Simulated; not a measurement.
# V_P-Be_B in BP (F-43m), charge −1, part 2 of 2

How does the lattice of BP (F-43m) respond to V_P-Be_B at charge −1, and which states lie at the filling edge? The model is a cell of 54 host atoms with 1 site emptied and Be put on another atom's site.

Plane-wave PAW DFT, r2SCAN; relaxation and single points of a defect supercell at fixed charge in a uniform background.

So far: Starting point; Relaxing the atoms, r2SCAN.

**2. Relaxing the atoms, r2SCAN (continued)**

Level of this step: plane-wave PAW DFT, r2SCAN; relaxation of all atoms of a defect supercell at fixed charge in a uniform background; PAW set soft_1.

Relaxation path:

| step | energy less that of the first step (eV) | largest force component (eV/Å) |
| --- | --- | --- |
| 1 | 0.0000 | 2.1362 |
| 2 | -1.5318 | 1.0733 |
| 3 | -1.8917 | 0.5433 |
| 4 | -1.9867 | 0.0540 |
| 5 | -1.9867 | 0.0536 |
| 6 | -1.9878 | 0.0509 |
| 7 | -1.9877 | 0.0674 |
| 8 | -1.9890 | 0.0125 |
| 9 | -1.9890 | 0.0057 |
| 10 | -1.9891 | 0.0022 |
| 11 | -1.9891 | 0.0010 |

Relaxation step 7 was tried and not accepted.

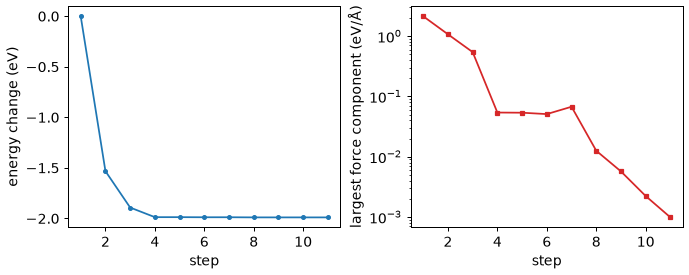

Energy and largest force along the relaxation.

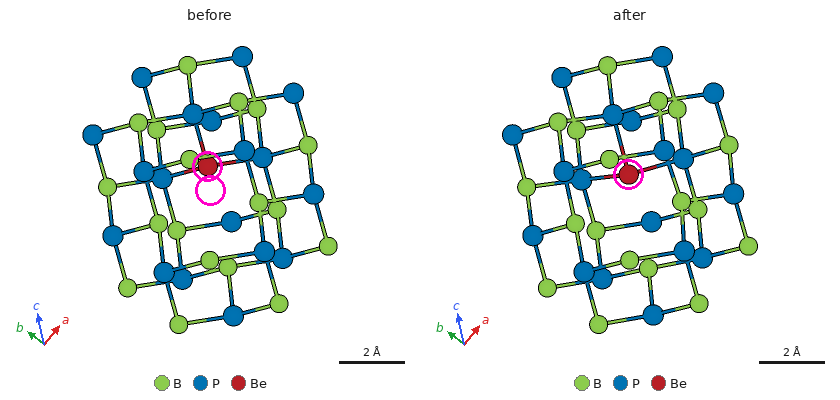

Before and after: the atoms that start within 5 Å of the centre. Be34, which moves most, is ringed if it is among them. A ring with no atom in it marks the empty centre.

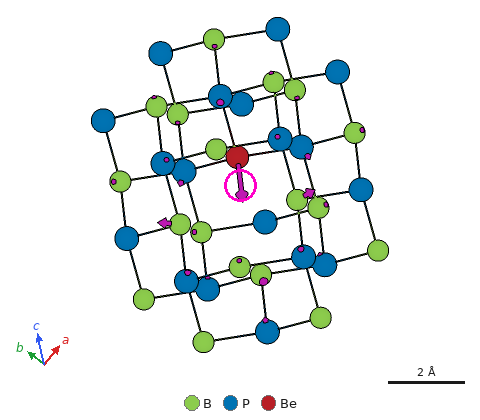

Displacements in the relaxation from the typed sites near the centre, exaggerated, the mean shift taken out; the longest in the cell stands for 0.33 Å. A ring marks the centre wherever it is empty.

The atoms that moved most (Å, from the sites as typed, ahead of the random displacement, the mean shift of all atoms taken out):

| atom | dx | dy | dz | length |
| --- | --- | --- | --- | --- |
| Be34 | -0.192 | -0.191 | -0.182 | 0.326 |
| B16 | 0.081 | -0.046 | -0.037 | 0.100 |
| B28 | -0.046 | 0.081 | -0.036 | 0.100 |
| B32 | -0.023 | -0.023 | 0.061 | 0.069 |
| P11 | -0.018 | -0.018 | -0.042 | 0.049 |
| P15 | -0.016 | -0.042 | -0.015 | 0.047 |
| P27 | -0.042 | -0.016 | -0.015 | 0.047 |
| P8 | 0.029 | 0.029 | 0.011 | 0.043 |

The largest force component ends at 0.0010 eV/Å, within the tolerance of 0.02 eV/Å. The energy fell by 1.99 eV, counted from the randomly displaced start.

Neighbours of the ideal centre at the end:

| atom | distance (Å) |
| --- | --- |
| Be34 | 0.658 |
| P15 | 2.458 |
| P27 | 2.460 |
| P11 | 2.464 |
| B32 | 2.511 |
| B16 | 2.548 |
| B28 | 2.550 |
| P13 | 3.323 |
| P25 | 3.325 |
| P51 | 3.340 |
| P47 | 3.342 |
| P21 | 3.344 |
| P6 | 3.344 |
| B20 | 3.371 |
| B50 | 3.373 |
| B5 | 3.377 |

**3. Single point on the relaxed structure**

This run also reports how far each state near the gap is spread, and the spin density at the nuclei.

Contents of qm1_M1.point/input.yaml:

```yaml
crystal:
  checkpoint: "../qm1_M1.relax.run"
  host: checkpoint
total_charge: -1
basis:
  ecutwfc: 500
  xc_grid: 2
hamiltonian:
  xc: r2scan
  pseudopotentials: { kind: paw, paw: { folder: soft_1 } }
kpoints:
  mp_grid: { grid: [2, 2, 2], shift: [0.5, 0.5, 0.5] }
magnetization:
  spin_polarized: true
  initial_magnetization: 1
  spin_locking: { lock_magnetization: hard }
scf:
  occupations: { method: fixed }
  max_iter: 60
output:
  forces: true
  eigenvalues: true
  charged_corrections:
    epsilon: 9.31
    static_epsilon: 9.42
    defect_position: [0.291667, 0.625, 0.625]
  eigenstates: { localisation: true }
  populations: true
  efg: {}
checkpoint:
  read: "../qm1_M1.relax.run"
  write: "../qm1_M1.point.run"
  compress: false
  write_wavefunctions: false
  write_every: 100000
```

The run is started by

```
> dft run input.yaml --threads 4 --pin off --max-ram 7536MiB --backend cpu --events-out ev --progress --plain --runs-dir out
```

Numbers of over 12 decimals in the logs are rounded to 6 here.

Log:

```text
[...]
crystal.checkpoint: the structure is that of <dir>, a `relax` run, at its step 11: its result, under r2scan at a charge of -1 e; 53 atoms read, 0 with a starting moment; crystal.structure_sha256 for this input is
[...]
Crystal: 53 atoms, lattice volume = 630.129 Å³
Basis set: ecut = 500 eV, 16049 PW (Γ), exchange–correlation on 144×144×144 points (8 copies of the dense FFT grid, shifted against one another)
Bands: 159, of which v1, the nominal top of the filled ones, is band 106 counted from 1 (105 counted from 0)
Symmetry: 1 space group operations
[...]
k-points: 4 of 8 (time reversal used)
[...]
Stability of the state it starts from, as read at its close in the collinear treatment: not read, because the mixer in use, unlike msr1, does not test its closes by its own steps (another_mixer); its run was given moments
Starting moments: Σ|m| = 1 μB on 53 of 53 sites; this step starts from the density that it was given
[...]
SCF iter   1: F=—  HF=-23913.332779 eV  |F-HF|=—  |Δ(HF+E_count)|=         —  Δρ=6.32e-7 (↑6.15e-7 ↓6.32e-7)  dr2=8.43e-9  dr2_τ=1.76e-11  dr2_m=6.29e-12  M=1.000 μB ∫|m|=1.295 μB  β_m=1.20  ethr=1.27e-11  ⟨swp⟩=3.8  Hψ=2994  notcnv=0
[...]
SCF iter   2: F=-23913.332779 eV  HF=-23913.332779 eV  |F-HF|=2.98e-9  |Δ(HF+E_count)|=   2.28e-9  Δρ=4.89e-7 (↑4.80e-7 ↓4.89e-7)  dr2=5.09e-9  dr2_τ=1.01e-11  dr2_m=1.43e-12  M=1.000 μB ∫|m|=1.295 μB  ethr=3.99e-12  ⟨swp⟩=2.4  Hψ=1900  notcnv=0
SCF 1 converged in 2 iterations: F = -23913.332779 eV  dr2 = 5.09e-9
[...]
this state was not tested for a lower state beside it, because the mixer in use, unlike msr1, does not test its closes by its own steps (another_mixer; see scf.mixing.algorithm and scf.lower_state_search)
SCF converged after 2 iterations
Magnetization: 1.0000 μB (106.0000 up, 105.0000 down)
Absolute magnetization: 1.2988 μB (∫|ρ↑−ρ↓|, with the PAW one-centre terms)
[...]
Per-site moments (μB) at R_I (Å): [(0.00241946, 0.810815), (-0.000384251, 0.800792), (0.00208516, 0.809701), [... 50 left out ...]
Free energy (F): -23913.332779 eV
[...]
Internal energy: -23913.332779 eV  (E = F + TS)
E sigma→0 (E₀):  -23913.332779 eV
Fermi energy:    10.082905 (↑ 10.157641, ↓ 8.629414) eV
[...]
--- Forces (eV/Å), atoms counted from 1 ---
  atom   1  B     -0.00005157    -0.00016389    -0.00011416
  atom   2  P      0.00002443     0.00005179    -0.00028607
  [... 8 atoms left out ...]
  atom  11  P     -0.00060752    -0.00063375     0.00027931
  [... 1 atom left out ...]
  atom  13  P      0.00022607    -0.00031174     0.00036178
  [... 1 atom left out ...]
  atom  15  P     -0.00014753    -0.00019557     0.00033438
  atom  16  B     -0.00062742    -0.00006773     0.00047913
  [... 8 atoms left out ...]
  atom  25  P     -0.00018590     0.00009767     0.00033150
  [... 1 atom left out ...]
  atom  27  P     -0.00032722    -0.00017923     0.00030097
  atom  28  B     -0.00085143    -0.00000499    -0.00069801
  [... 3 atoms left out ...]
  atom  32  B      0.00017831    -0.00022327    -0.00103884
  [... 1 atom left out ...]
  atom  34  Be     0.00037068    -0.00013102    -0.00019829
  [... 16 atoms left out ...]
  atom  51  P      0.00010737    -0.00040528     0.00015023
  [... 2 atoms left out ...]
  max |Σ_I F_I| component: 6.70e-3 eV/Å
--- PAW observables at the nuclei: V_zz in 10²¹ V/m², potentials from the cell's mean, atoms counted from 1 ---
  [... 20 lines on atoms farther from the defect left out ...]
  atom  11  P  V_zz =    -5.470307   η = 0.2427   by run symmetry: allowed
            electrostatic potential = -1495.487470 V   contact ρ = 16084.642497 e/Å³   contact ρ_s (e/Å³): all electrons +0.120761, valence +0.114156
  [... 2 lines on atoms farther from the defect left out ...]
  atom  13  P  V_zz =    +1.058083   η = 0.5110   by run symmetry: allowed
[...]
atom  15  P  V_zz =    -5.715681   η = 0.1982   by run symmetry: allowed
[...]
atom  16  B  V_zz =    +0.999204   η = 0.0884   by run symmetry: allowed
[...]
atom  25  P  V_zz =    +1.056132   η = 0.5137   by run symmetry: allowed
[...]
atom  27  P  V_zz =    -5.718428   η = 0.1977   by run symmetry: allowed
[...]
atom  28  B  V_zz =    +1.001463   η = 0.0888   by run symmetry: allowed
[...]
atom  32  B  V_zz =    +1.303801   η = 0.0847   by run symmetry: allowed
[...]
atom  34  Be V_zz =    +0.656859   η = 0.0548   by run symmetry: allowed
[...]
atom  51  P  V_zz =    -0.861316   η = 0.9678   by run symmetry: allowed
[...]
--- Charged-cell corrections in eV (Makov–Payne, q = -1.000 e, ε = 9.310 of the electrons, 9.420 with the ions) ---
[...]
E_corr1          = +0.260537  (monopole, q²α_M/2εL)
  F Makov-Payne    = n/a  (the rows are of the electrons' constant alone; dft place-levels tells what screens the charge)
[...]
--- Band table (eV; the first three rows and the last of 8) ---
[...]
[... further k-points left out ...]
--- Löwdin populations: 53 sites ---
  site symbol       q [e]    m [muB]
     0      B      3.6413     0.0048
     1      P      4.3051    -0.0005
  [... 8 atoms left out ...]
    10      P      4.8403     0.0080
  [... 1 atom left out ...]
    12      P      4.2964    -0.0037
  [... 1 atom left out ...]
    14      P      4.8449     0.0069
    15      B      3.6544     0.3819
  [... 8 atoms left out ...]
    24      P      4.2963    -0.0036
  [... 1 atom left out ...]
    26      P      4.8449     0.0069
    27      B      3.6544     0.3803
  [... 3 atoms left out ...]
    31      B      3.6444     0.1520
  [... 1 atom left out ...]
    33     Be      0.5973    -0.0299
  [... 16 atoms left out ...]
    50      P      4.2921    -0.0128
  [... 2 atoms left out ...]
  spilling = 0.010183 (of n_electrons = 211.000000)
```

Elapsed: 54 s, on 4 threads of Arm Neoverse V1, shared host; peak memory 2.9 GiB; 3.5 min of CPU time.

States next to the filling edge at the first k-point, on the run's own zero (eigenstates.tsv). The participation number counts the atoms that a state is spread over, of 53; bands count from 0.

| spin | band | energy (eV) | occupation | participation | largest share on | share |
| --- | --- | --- | --- | --- | --- | --- |
| down | 99 | 7.634 | 1.00 | 35.9 | B32 | 0.07 |
| down | 100 | 7.830 | 1.00 | 22.6 | B32 | 0.11 |
| down | 101 | 7.898 | 1.00 | 34.1 | P15 | 0.07 |
| down | 102 | 7.903 | 1.00 | 34.4 | P11 | 0.09 |
| down | 103 | 8.623 | 1.00 | 27.4 | P11 | 0.09 |
| down | 104 | 8.629 | 1.00 | 27.0 | P27 | 0.08 |
| down | 105 | 10.697 | 0.00 | 41.6 | B32 | 0.08 |
| down | 106 | 10.727 | 0.00 | 49.8 | B16 | 0.03 |
| down | 107 | 10.824 | 0.00 | 50.5 | P23 | 0.03 |
| down | 108 | 10.966 | 0.00 | 21.6 | B32 | 0.16 |
| down | 109 | 11.042 | 0.00 | 41.4 | B16 | 0.06 |
| up | 100 | 7.722 | 1.00 | 51.2 | P35 | 0.03 |
| up | 101 | 7.871 | 1.00 | 34.6 | P27 | 0.07 |
| up | 102 | 7.878 | 1.00 | 34.6 | P11 | 0.09 |
| up | 103 | 8.562 | 1.00 | 26.8 | P27 | 0.08 |
| up | 104 | 8.579 | 1.00 | 26.7 | P11 | 0.10 |
| up | 105 | 10.158 | 1.00 | 8.1 | B16 | 0.24 |
| up | 106 | 10.298 | 0.00 | 8.3 | B32 | 0.31 |
| up | 107 | 10.789 | 0.00 | 48.9 | P35 | 0.03 |
| up | 108 | 10.791 | 0.00 | 50.7 | P39 | 0.03 |
| up | 109 | 10.797 | 0.00 | 47.6 | B32 | 0.04 |
| up | 110 | 11.092 | 0.00 | 47.3 | B38 | 0.03 |

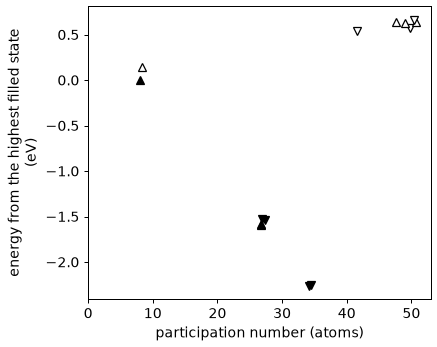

States next to the filling edge at the first k-point: energy against spread. Filled marks are occupied, open marks empty; triangles up and down are the spins.

Löwdin populations of the atoms near the centre, and their excess over far atoms of the same element, which can also hold differences between inequivalent host sites (the log counts sites from 0):

| atom | distance from the centre (Å) | electrons | excess |
| --- | --- | --- | --- |
| Be34 | 0.66 | 0.597 | - |
| P15 | 2.46 | 4.845 | 0.531 |
| P27 | 2.46 | 4.845 | 0.531 |
| P11 | 2.46 | 4.840 | 0.526 |
| B32 | 2.51 | 3.644 | 0.005 |
| B16 | 2.55 | 3.654 | 0.015 |
| B28 | 2.55 | 3.654 | 0.015 |
| P13 | 3.32 | 4.296 | -0.018 |

The largest moments in the atoms' spheres: B16 0.15, B28 0.15, B32 0.07, B40 0.02, Be34 -0.02, B48 0.01 μB.

Contact couplings A = (2/3) μ0 ge μB gN μN ρs / (2S h), for each element's most abundant magnetic isotope:

| atom | isotope | distance from the centre (Å) | contact spin density (e/Å³) | A (MHz) |
| --- | --- | --- | --- | --- |
| B16 | 11B | 2.55 | 0.720 | 153.0 |
| B28 | 11B | 2.55 | 0.719 | 152.9 |
| B32 | 11B | 2.51 | 0.474 | 100.7 |
| B40 | 11B | 5.16 | 0.179 | 38.0 |
| B48 | 11B | 5.16 | 0.171 | 36.3 |
| B18 | 11B | 5.16 | 0.171 | 36.3 |
| P27 | 31P | 2.46 | 0.133 | 35.8 |
| P15 | 31P | 2.46 | 0.133 | 35.7 |
| P11 | 31P | 2.46 | 0.121 | 32.4 |
| P45 | 31P | 4.01 | -0.118 | -31.7 |

**4. Results**

| Property | Result |
| --- | --- |
| charge | −1 |
| total moment | 1.00 μB, locked in the input |
| energy gained in the first finished relaxation of this state as set up | 1.99 eV, from the randomly displaced start |
| largest displacement from the ideal sites | 0.33 Å |
| atoms nearest to the centre | Be 0.66, P 2.46, P 2.46, P 2.46, B 2.51, B 2.55, B 2.55 Å |
| states at the filling edge | highest filled above lowest empty |

What this shows: At charge −1 the cell relaxes by 1.99 eV from its start (a figure that depends in part on that start) in its first finished relaxation; after the last one (r2SCAN) atoms stand up to 0.33 Å from the ideal sites. The energy fell by 1.989 eV from the randomly displaced start; against the sites as typed, Be34 ends farthest off, by 0.33 Å, once the mean shift is taken out. Under r2SCAN at a 2×2×2 shifted mesh, the highest filled level lies above the lowest empty one, over k-points or spin channels, which fixed occupations don't describe. Limits: r2SCAN makes the gap too small and tends to spread out bound carriers.

[Logs are printed without paths, hosts, clocks, repeated set-up lines and the standing remarks that a program may print on its own settings, such as how far it seeks lower states.]

[Hosts, paths, dates, database ids (printed as entryN), source tags and the programs' standing remarks are cut or masked in the printed files.]

[A defect's name tells the site on which it was built; relaxed atoms can leave that site.]

[For some hosts the program warned that the k-mesh of the response run may be too coarse for force constants and the static dielectric constant; such warnings are not shown here.]
